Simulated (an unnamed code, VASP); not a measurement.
**C (Diamond): VASP beside the unnamed code**

One calculation is typed for both programs; each brings its own data sets and cutoff. How far apart do they land?

Main program and level: unnamed code; plane waves, with VASP 6.6.1 beside it; zone-centre phonons at LDA and relaxation of cell and atoms at HSE06.

### Step 1. The starting structure

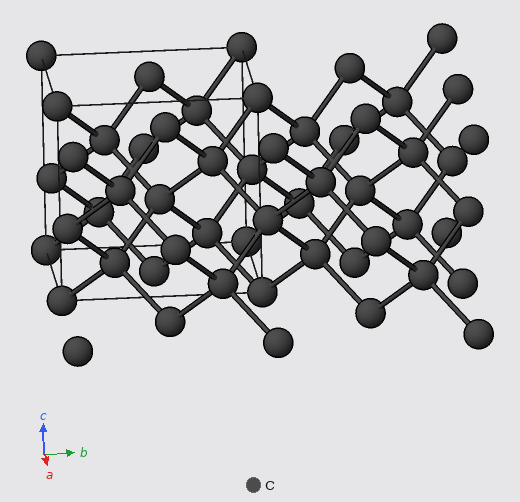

The starting structure, seen slightly off an axis (carbon dark grey). 2×2×1 cells are drawn. This picture shows the conventional cell, with its axes. Bonds to atoms that aren't drawn are left out. Some periodic images of atoms are drawn too.

### Step 2. The unnamed code: zone-centre phonons, LDA

The unnamed code runs on its default PAW (the set named soft_2) files.

Second derivatives magnify differences that forces hide, and they need a tight electronic threshold.

The input, input.yaml:

```yaml
crystal:
  lattice:
    - [0.0, 1.7679029686, 1.7679029686]
    - [1.7679029686, 0.0, 1.7679029686]
    - [1.7679029686, 1.7679029686, 0.0]
  atoms:
    - { symbol: C, position: [0.75, 0.75, 0.75] }
    - { symbol: C, position: [0.5, 0.5, 0.5] }
hamiltonian:
  xc: lda
  pseudopotentials: { kind: paw }
kpoints:
  mp_grid: { grid: [14, 14, 14] }
scf:
  occupations: { method: fixed }
phonons:
  method: dfpt
  qpoints: [[0, 0, 0]]
  dielectric: true
  rigid_motions: translations
```

On the command line:

```console
dft run input.yaml --threads 4 --pin off --max-ram 9216MiB --backend cpu --events-out ev --progress --plain --runs-dir out
```

Numbers of over 12 decimals in the logs are rounded to 6 here.

The log of the run:

```text
Engine: dft, x86_64-unknown-linux-gnu
Pseudopotentials: kind: paw
Pseudopotential: C, paw, valence charge 4, recommended cutoff 420 eV (normal), C.paw
Functional definition: SPW92
  exchange = slater_x
  correlation = pw_c
Crystal: 2 atoms, lattice volume = 11.051 Å³
Basis set: ecut = 420 eV, 181 PW (Γ), exchange–correlation on 40×40×40 points (8 copies of the dense FFT grid, shifted against one another)
Bands: 8, of which v1, the nominal top of the filled ones, is band 4 counted from 1 (3 counted from 0)
Symmetry: 48 space group operations
k-points: 428 of 2744 (irreducible under 4 space group operations, time reversal used)
Non-local potential: C, projectors of the file, l = 0: 2, l = 1: 2, l = 2: 1
PAW form: soft (Blöchl's): semilocal exchange-correlation on the pseudo side does not see the compensation charge
PAW frozen core: C, regenerated for the run's functional, and the local potential with it (the file was generated under x = pbe(κ = 0.804, μ = 0.219515), c = pbe(β = 0.066725))
PAW one-centre angular grid: C, 110 points (default); XC on 64 Gauss nodes
Initial density: superposition of atomic densities (neutral atoms: chi_scale 0, normalization atom), corrected by the library's trained network
Initial wavefunctions: pseudopotential atomic-orbital guess
Functional: x = slater, c = lda
SCF iter   1: F=—  HF=-485.985724 eV  |F-HF|=—  |Δ(HF+E_count)|=         —  Δρ=7.43e-3  dr2=2.25e-3  ethr=1.77e-3  ⟨swp⟩=3.9  Hψ=20197  notcnv=0  defer=736
preconditioner: auto → none  [insulator: Δε(μ)=4.153 eV  Ē_g=19.866 eV  n_scr=0 (ndim 8)  ℏωp=31.6 eV  f_vac=0.000  ε∞_Penn≈3.5]
SCF iter   2: F=—  HF=-485.985156 eV  |F-HF|=—  |Δ(HF+E_count)|=   5.68e-4  Δρ=3.51e-3  dr2=4.79e-4  ethr=2.81e-5  ⟨swp⟩=1.1  Hψ=6875  notcnv=0  defer=734
SCF iter   3: F=—  HF=-485.985024 eV  |F-HF|=—  |Δ(HF+E_count)|=   1.32e-4  Δρ=9.13e-5  dr2=5.96e-7  ethr=5.98e-6  ⟨swp⟩=1.9  Hψ=4045  notcnv=0  defer=847
SCF iter   4: F=—  HF=-485.985024 eV  |F-HF|=—  |Δ(HF+E_count)|=   1.38e-7  Δρ=2.44e-5  dr2=3.01e-8  ethr=7.45e-9  ⟨swp⟩=2.8  Hψ=5057  notcnv=0
SCF iter   5: F=—  HF=-485.985024 eV  |F-HF|=—  |Δ(HF+E_count)|=  5.86e-10  Δρ=5.83e-6  dr2=3.31e-9  ethr=3.76e-10  ⟨swp⟩=2.1  Hψ=5025  notcnv=0
SCF iter   6: F=-485.985024 eV  HF=-485.985024 eV  |F-HF|=5.68e-13  |Δ(HF+E_count)|=   1.35e-9  Δρ=3.86e-7  dr2=3.21e-12  ethr=1.25e-12  ⟨swp⟩=5.2  Hψ=20308  notcnv=0
SCF 1 converged in 6 iterations: F = -485.985024 eV  dr2 = 3.21e-12
  greatest PAW one-centre occupation: 0.640 electrons in one spin orbital (limit 2), on the C atom at site 1 (counted from 0), in its partial waves of l = 0
NSCF: frozen V_eff on 2 k-points
DFPT response loops at Γ: preconditioner auto → none (the input reference at scf.mixing.eps_inf says where Resta's filter doesn't serve); β = 0.50; Broyden in place of MSR1
SCF converged after 6 iterations
Free energy (F): -485.985024 eV
Harris-Foulkes:  -485.985024 eV  (|F-HF|=5.68e-13)
Internal energy: -485.985024 eV  (E = F + TS)
E sigma→0 (E₀):  -485.985024 eV
Fermi energy:    13.539799 eV
--- Per-component energies (eV) ---
  E_band       = 35.727391
  E_kinetic    = 186.259603
  E_local      = -122.466319  (includes V_loc(G=0)·N_el)
  E_nonlocal   = 55.728081
  E_hartree    = 26.205431
  E_xc         = -97.147561
  E_vxc        = -120.949909  (∫ρ·V_xc dr)
  E_paw        = -183.684333  (= ΣΔE_a)
  E_vpaw       = -15.254945  (= ΣTr[D̂ρ^β])
  E_aug_tail   = 0.000017  (compensation charges beyond the density's cutoff)
  E_ewald      = -351.005608
  E_core_change = 0.125665  (= ΣΔE_core)
  E_smearing   = -0.000000  (= −TS)
  E_closure    = 0.000000  (closes the sum)
  Σ components = -485.985024   (vs F -485.985024, Δ=0.00e0)
--- Band table (eV; the first three rows and the last of 428) ---
  k-point 0: bands = ["-8.1425", "13.5398", "13.5398", "13.5398", "19.1535", "19.1535", "19.1535", "27.6329"]
  k-point 1: bands = ["-7.9990", "12.5915", "13.2868", "13.2868", "19.4764", "19.4764", "19.7320", "27.7157"]
  k-point 2: bands = ["-7.5693", "10.5266", "12.7042", "12.7042", "20.2363", "20.2363", "20.7617", "27.9564"]
  k-point 427: bands = ["0.7371", "2.1385", "4.5469", "5.9165", "23.2726", "24.3435", "26.4418", "26.7415"]
--- Phonons (Γ-DFPT): 1 representative perturbation + reference, on 428 of 2744 k-points (Σ response iterations 3) ---
  k mesh reduced under 4 symmetry operations, with k and −k counted as one. Each operation leaves every solved perturbation unchanged. A smaller set is not considered because the run solves the response to a homogeneous field
  ASR residual: 2.391e-5 → 0.000e0 eV/Å²; symmetrization residual: 1.218e-13 eV/Å²
  ASR residual per site (eV/Å²): 2.39e-5 2.39e-5
  Γ frequencies (cm⁻¹): 0.00 0.00 0.00 1318.75 1318.75 1318.75
  ε∞ (high-frequency dielectric tensor):
        5.769656    -0.000000     0.000000
        0.000000     5.769656     0.000000
        0.000000     0.000000     5.769656
  ε⁰ (static dielectric tensor: ions relaxed, cell fixed):
        5.769656    -0.000000     0.000000
        0.000000     5.769656     0.000000
        0.000000     0.000000     5.769656
  ε⁰ − ε∞ (ionic part):
        0.000000    -0.000000     0.000000
       -0.000000     0.000000     0.000000
        0.000000     0.000000     0.000000
  softest optical mode at Γ: 1318.75 cm⁻¹; the repairs (sum rule, projections) moved no ω² at Γ by more than (0.74 cm⁻¹)²
  Born effective charges Z* (e; rows j = field, columns β = displacement):
    site 0:
         0.00000   -0.00000    0.00000
        -0.00000    0.00000   -0.00000
         0.00000    0.00000    0.00000
    site 1:
         0.00000    0.00000   -0.00000
         0.00000    0.00000    0.00000
         0.00000    0.00000    0.00000
  Z* charge neutrality: 1.331e-5 e pre-enforcement
  k-mesh period / interband length: 35.0 Å / 1.74 Å = 20.06 at k = (0.0000, 0.0000, 0.0000), direct gap 5.614 eV — 14 or more, which is no proof of convergence
  optical modes at Γ without the LO–TO term, one row a degenerate level:
      ω (cm⁻¹)  modes    IR ((D/Å)²/amu)
       1318.75      3             0.0000
  optical modes at Γ + LO–TO along q̂ = [1.0000, 0.0000, 0.0000]:
      ω (cm⁻¹)  modes    IR ((D/Å)²/amu)
       1318.75      3             0.0000
  optical modes at Γ + LO–TO along q̂ = [0.0000, 1.0000, 0.0000]:
      ω (cm⁻¹)  modes    IR ((D/Å)²/amu)
       1318.75      3             0.0000
  optical modes at Γ + LO–TO along q̂ = [0.0000, 0.0000, 1.0000]:
      ω (cm⁻¹)  modes    IR ((D/Å)²/amu)
       1318.75      3             0.0000
--- Phonons (arbitrary-q DFPT): 1 explicit q-point ---
  q = [0, 0, 0] (of the zone-centre solve; hermiticity 7.40e-16, symmetrization 2.89e-15): -0.00 -0.00 0.00 1318.75 1318.75 1318.75
  sum rule: each row above includes the acoustic sum rule's correction from the zone centre's row sums; it moved no ω² by more than (0.74 cm⁻¹)²
```

It took 3.7 s on 4 threads of Intel Xeon at 2.60GHz (Ice Lake), shared host; peak memory 0.44 GiB; 12 s of CPU time.

Reading the cycles: dr2 is the Hartree energy of the density residual (eV), the measure of convergence; HF is the Harris–Foulkes estimate of the energy, which meets the free energy F at convergence.

[end of part 1 of 3]

[Lines on the potential files, build, host, timing and source positions are cut from VASP's logs without a mark.]

[Logs are printed without paths, hosts, clocks, repeated set-up lines and the standing remarks that a program may print on its own settings, such as how far it seeks lower states.]

[Hosts, paths, dates, database ids (printed as entryN), source tags and the programs' standing remarks are cut or masked in the printed files.]
